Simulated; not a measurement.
**C: density, localisation and related maps**

The calculation's input:

```
crystal:
  lattice:
    - [2.5221, 0.0, 0.0]
    - [-1.26105, 2.1842026709, 0.0]
    - [0.0, 0.0, 4.1186]
  atoms:
    - { symbol: C, position: [0.6666666667, 0.3333333333, 0.9375] }
    - { symbol: C, position: [0.3333333333, 0.6666666667, 0.4375] }
    - { symbol: C, position: [0.6666666667, 0.3333333333, 0.5625] }
    - { symbol: C, position: [0.3333333333, 0.6666666667, 0.0625] }
hamiltonian:
  xc: pbe
  pseudopotentials: { kind: paw, source: jth }
kpoints:
  mp_grid: { grid: [12, 12, 7] }
scf:
  occupations: { method: fermi_dirac, width: 0.05 }
output:
  forces: true
  stress: true
  eigenvalues: true
  write_density: true
  write_potential: true
  elf: true
  volumetric_format: npy
relax:
  f_tol: 0.01
  max_steps: 40
  cell: { stress_tol: 0.05 }
```

Launched as:

```sh
dft run input.yaml --threads 2 --pin off --max-ram 5632MiB --backend cpu --events-out ev --progress --plain --runs-dir out
```

Below, planes, directions and counts refer to the conventional cell (a = 2.51 Å, b = 2.51 Å, c = 4.18 Å, α = 90.00°, β = 90.00°, γ = 120.00°).

The fields are those of the run's last geometry, not of the input's.

Space group P6₃/mmc.

These are results of an electronic-structure code, Kohn-Sham DFT of a periodic cell, PBE, JTH PAW, not measurements.

Core electrons are frozen (PAW), and the valence fields are smoothed inside the atomic spheres.

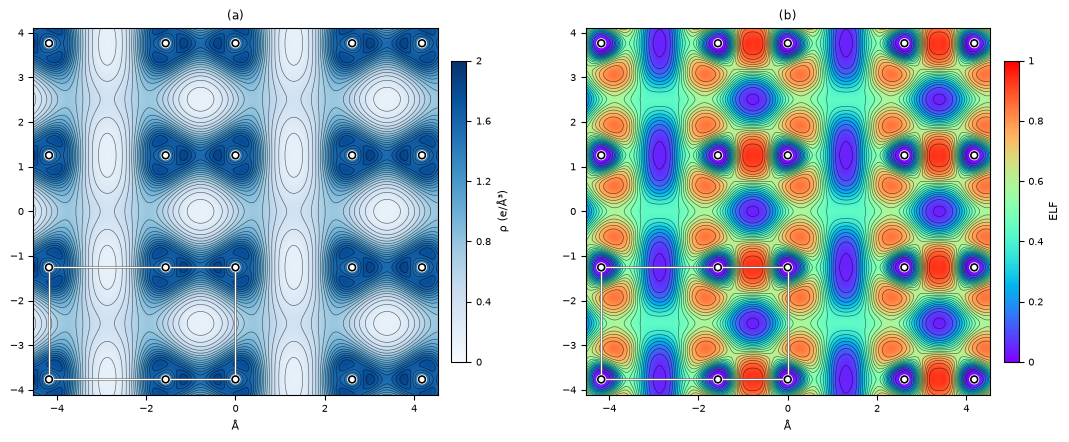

Figure 1. (a) valence electron density; (b) ELF on the (11̄0) plane of the conventional cell. Circles mark the nuclei in the plane (C).

### Read the bonding off the picture.

The section cuts through C sites.
Atoms just off the plane (C, 0.7 Å away) can leave unmarked features too.
C–C (1.56 Å): ρ at the midpoint is about 1.5 e/Å³; the ELF peaks at about 0.95 between the atoms: localised, covalent bonding.
Between the atoms the lowest density in this plane is 0.14 e/Å³.

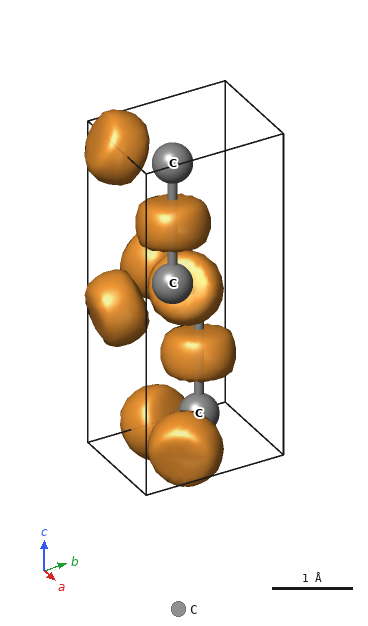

Figure 2. Isosurface of the electron localisation function at 0.75 (orange), seen slightly off an axis. Only the valence region is drawn (cores and ρ < 0.01 e/Å³ removed). Sticks mark near contacts.

### Identify the bonds, lone pairs and shells in this picture.

The surface consists of eight regions between bonded C–C atoms (shared pairs), counted in one cell of 4 atoms. Regions shared between cells count once.


C–C (1.54 Å): the ELF peaks at about 0.95 between the atoms: a shared electron pair.

### Metal or insulator at this level of theory?

It is gapped, with a Kohn–Sham gap of 3.3 eV on the k-point mesh, an upper bound to the gap of this method.

Timing: the PBE cell relaxation behind this (4 atoms in its input) took 6.8 s on 2 threads of Arm Neoverse V2, with a peak memory of 0.32 GiB. The host was shared, so the time is rough. The program was a development build.
